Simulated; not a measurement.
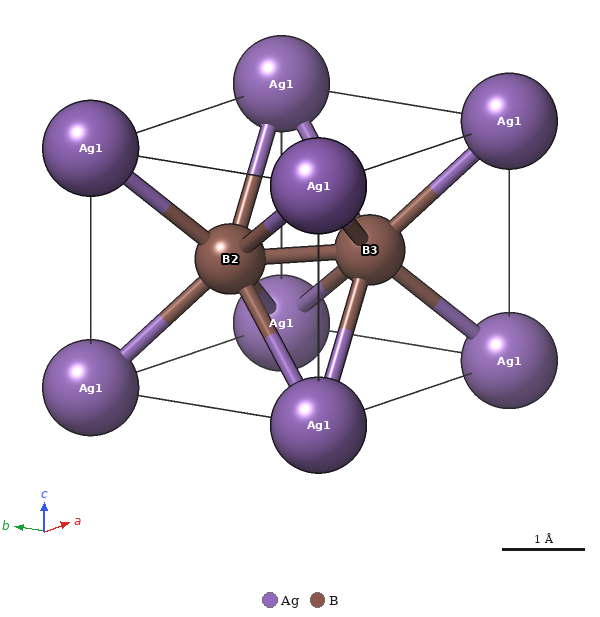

The structure as given in the input (ball-and-stick view of the cell of the calculation, seen at an oblique angle; atoms are numbered from 1 in the order of the input). An atom can appear more than once, as a periodic image.

AgB₂: single-point calculation

System: AgB₂ (P6/mmm, 3 atoms in the cell).
Method: DFT r2SCAN, scalar-relativistic, plane waves, PAW, no spin polarisation.

The structure derives from an entry of the Crystallography Open Database. It belongs to a series of runs on one base structure; here: states of the whole zone by energy, transport at constant relaxation time. Figures and captions count atoms from 1; the log counts them from 0 in places.

Input
```yaml
crystal:
  lattice:
    - [3.0000005161, 0.0, 0.0]
    - [-1.5000002581, 2.5980766583, 0.0]
    - [0.0, 0.0, 3.2399987857]
  atoms:
    - { symbol: Ag, position: [0.0, 0.0, 0.0] }
    - { symbol: B, position: [0.3333333333, 0.6666666667, 0.5] }
    - { symbol: B, position: [0.6666666667, 0.3333333333, 0.5] }
basis:
  ecutwfc: 500
  ecutrho_ratio: 4
kpoints:
  mp_grid: { grid: [14, 14, 10] }
hamiltonian:
  xc: r2scan
scf:
  occupations: { method: gaussian, width: 0.05 }
output:
  forces: true
  stress: true
  eigenvalues: true
  states_by_energy: { minimum_broadening: 0.05 }
```

Hardware: 4 threads of Arm Neoverse V1, 24 GiB of memory available, shared host.

Run as:
```bash
dft run input.yaml --threads 4 --pin off --max-ram 9216MiB --backend cpu --events-out ev --progress --plain --runs-dir out
```

Output
```
Engine: dft, aarch64-unknown-linux-gnu
Pseudopotentials: kind: paw
Pseudopotential: Ag, paw, valence charge 19, recommended cutoff 500 eV (meta_gga), Ag.paw
Pseudopotential: B, paw, valence charge 3, recommended cutoff 500 eV (meta_gga), B.paw
Functional definition: r2SCAN
  parameter k0 = 0.174
  parameter k1 = 0.065
  parameter a1 = 4.9479
  exchange = r2scan_x(k0 = k0, k1 = k1, a1 = a1)
  correlation = r2scan_c
Crystal: 3 atoms, lattice volume = 25.253 Å³
Basis set: ecut = 500 eV, 647 PW (Γ), exchange–correlation on 96×96×96 points (64 copies of the dense FFT grid, shifted against one another)
Bands: 17, of which v1, the nominal top of the filled ones, is band 13 counted from 1 (12 counted from 0)
Symmetry: 24 space group operations
Space group: P6/mmm (ITA 191), of the structure as read, at distance tolerance 2.9e-5 Å
k-points: 144 of 1960
Non-local potential: Ag, projectors of the file, l = 0: 3, l = 1: 2, l = 2: 2, l = 3: 1
Non-local potential: B, projectors of the file, l = 0: 2, l = 1: 2, l = 2: 1
PAW form: soft (Blöchl's): semilocal exchange-correlation on the pseudo side does not see the compensation charge
PAW frozen core: Ag, regenerated for the run's functional (the file was generated under x = pbe(κ = 0.804, μ = 0.2195149727645171), c = pbe(β = 0.06672455060314922))
PAW frozen core: B, regenerated for the run's functional (the file was generated under x = pbe(κ = 0.804, μ = 0.2195149727645171), c = pbe(β = 0.06672455060314922))
PAW one-centre angular grid: Ag, 590 points (default); XC on 160 Gauss nodes
PAW one-centre angular grid: B, 302 points (default); XC on 160 Gauss nodes
Initial density: superposition of atomic densities (neutral atoms: chi_scale 0, normalization atom), corrected by the library's trained network
Initial wavefunctions: pseudopotential atomic-orbital guess
Functional: x = r2scan, c = r2scan; τ floored in thin density (d = 2e-4 eV/Å³)
SCF iter   1: F=—  HF=-7914.101118 eV  |F-HF|=—  |Δ(HF+E_count)|=         —  Δρ=1.01e-2  dr2=2.66e-2  dr2_τ=2.60e-1  ethr=1.77e-3  ⟨swp⟩=5.1  Hψ=10693  notcnv=0
preconditioner: auto → none  [metal: Δε(μ)=0.008 eV  Ē_g=13.504 eV  σ=0.050 eV  W_gap=0.09  n_scr=8 (ndim 8)  ℏωp=30.5 eV  f_vac=0.000  D(μ)=2.01/eV (n_scr^D=20)  sad-step TF]
SCF iter   2: F=—  HF=-7914.153445 eV  |F-HF|=—  |Δ(HF+E_count)|=   5.23e-2  Δρ=5.65e-3  dr2=4.30e-3  dr2_τ=5.41e-4  ethr=1.06e-4  ⟨swp⟩=2.0  Hψ=5418  notcnv=0  defer=54
SCF iter   3: F=—  HF=-7914.154832 eV  |F-HF|=—  |Δ(HF+E_count)|=   1.39e-3  Δρ=1.56e-3  dr2=4.00e-4  dr2_τ=1.95e-5  ethr=1.72e-5  ⟨swp⟩=2.2  Hψ=3037  notcnv=0  defer=54
SCF iter   4: F=—  HF=-7914.154980 eV  |F-HF|=—  |Δ(HF+E_count)|=   1.47e-4  Δρ=2.65e-4  dr2=1.36e-5  dr2_τ=7.07e-7  ethr=1.60e-6  ⟨swp⟩=2.0  Hψ=3533  notcnv=0  defer=54
SCF iter   5: F=—  HF=-7914.154984 eV  |F-HF|=—  |Δ(HF+E_count)|=   4.53e-6  Δρ=6.74e-5  dr2=1.15e-6  dr2_τ=6.50e-8  ethr=5.43e-8  ⟨swp⟩=2.7  Hψ=4280  notcnv=0  defer=54
SCF iter   6: F=-7914.154985 eV  HF=-7914.154985 eV  |F-HF|=6.12e-8  |Δ(HF+E_count)|=   4.71e-7  Δρ=2.17e-5  dr2=6.06e-8  dr2_τ=4.62e-9  ethr=4.00e-10  ⟨swp⟩=6.4  Hψ=10700  notcnv=0
SCF 1 converged in 6 iterations: F = -7914.154985 eV  dr2 = 6.06e-8
  greatest PAW one-centre occupation: 1.001 electrons in one spin orbital (limit 2), on the Ag atom at site 0 (counted from 0), in its partial waves of l = 1
```

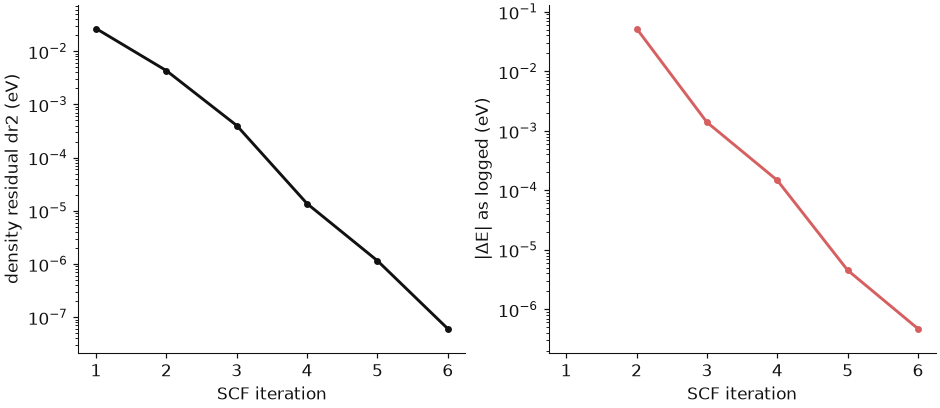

Convergence of the self-consistent field: density residual dr2 and size of the energy change against the SCF iteration. The residual falls at every step.

```
NSCF: frozen V_eff on 8 k-points
SCF converged after 6 iterations
Free energy (F): -7914.154985 eV
Harris-Foulkes:  -7914.154985 eV  (|F-HF|=6.12e-8)
Internal energy: -7914.152977 eV  (E = F + TS)
E sigma→0 (E₀):  -7914.153981 eV
Entropy (-TS):   -0.002007 eV (-0.669 meV/atom)
Fermi energy:    18.487603 eV
--- Per-component energies (eV) ---
  E_band       = -184.521405
  E_kinetic    = 633.873768
  E_local      = -2348.441724  (includes V_loc(G=0)·N_el)
  E_nonlocal   = 105.834749
  E_hartree    = 1091.680255
  E_xc         = -244.633874
  E_vxc        = -350.290068  (∫ρ·V_xc dr)
  E_paw        = -4082.320537  (= ΣΔE_a)
  E_vpaw       = -431.768698  (= ΣTr[D̂ρ^β])
  E_aug_tail   = 0.000055  (compensation charges beyond the density's cutoff)
  E_vtau       = 22.917513  (kinetic-family band-sum trace: ∫τ·v_τ [+ j·A + Jᵃ·Aᵃ] dr)
  E_ewald      = -3069.599474
  E_core_change = -0.546195  (= ΣΔE_core)
  E_smearing   = -0.002007  (= −TS)
  E_closure    = 0.000000  (closes the sum)
  Σ components = -7914.154985   (vs F -7914.154985, Δ=0.00e0)
--- Forces (eV/Å), atoms counted from 1 ---
  atom   1  Ag     0.00000000     0.00000000    -0.00000000
  atom   2  B      0.00000000     0.00000000    -0.00000000
  atom   3  B     -0.00000000    -0.00000000     0.00000000
  max |Σ_I F_I| component: 5.55e-17 eV/Å
--- Stress (GPa, compression-positive) ---
       41.171978      -0.000000       0.000000
       -0.000000      41.171978       0.000000
        0.000000       0.000000      76.836985
  P = ⅓ Tr σ = 53.0603 GPa (530.603 kbar)
--- Band table (eV; the first three rows and the last of 144) ---
  k-point 0: bands = ["-77.2333", "-39.8598", "-39.8598", "-39.8242", "3.3654", "11.1167", "11.5632", "11.5632", "13.1839", "13.1839", "15.1756", "19.6042", "19.6042", "24.4064", "24.4064", "24.5900", "26.0899"]
  k-point 1: bands = ["-77.2331", "-39.8596", "-39.8596", "-39.8267", "3.5004", "11.0234", "11.6148", "11.6148", "13.1019", "13.1019", "14.8131", "19.4752", "19.4752", "24.6864", "24.6864", "25.2953", "26.0617"]
  k-point 2: bands = ["-77.2329", "-39.8591", "-39.8591", "-39.8332", "3.8922", "10.6548", "11.7560", "11.7560", "12.8979", "12.8979", "14.1204", "19.1364", "19.1364", "25.4577", "25.4577", "25.9891", "27.0817"]
  k-point 143: bands = ["-77.2242", "-39.9262", "-39.9130", "-39.8354", "7.7772", "8.3831", "11.3109", "11.6947", "11.9839", "13.6047", "16.9555", "17.0109", "17.5350", "18.9107", "22.2516", "29.6830", "31.4019"]
```

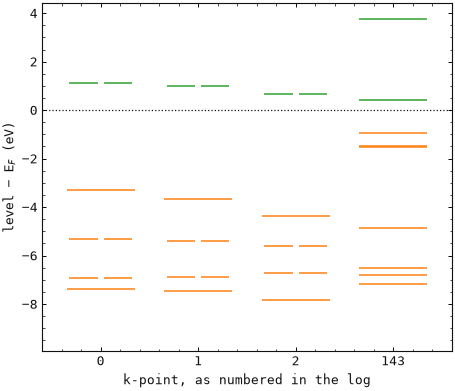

Kohn–Sham levels near the Fermi level (dotted) at the few k-points that the log prints; levels within 0.02 eV of each other stand side by side. The system is metallic on the full mesh.

Results in brief

| quantity | value |
| --- | --- |
| outcome | converged |
| space group (tolerance 0.01 Å) | P6/mmm (191) |
| electrons treated | 25 |
| free energy | −7914.1550 eV |
| Fermi energy | 18.488 eV |
| gap on the k-point mesh | none (metallic) |
| pressure | 53.06 GPa |
| largest force (length of the vector) | under 0.001 eV/Å |
| wall time | 59 s (CPU time 3.7 min) |
| peak memory | 0.97 GiB |
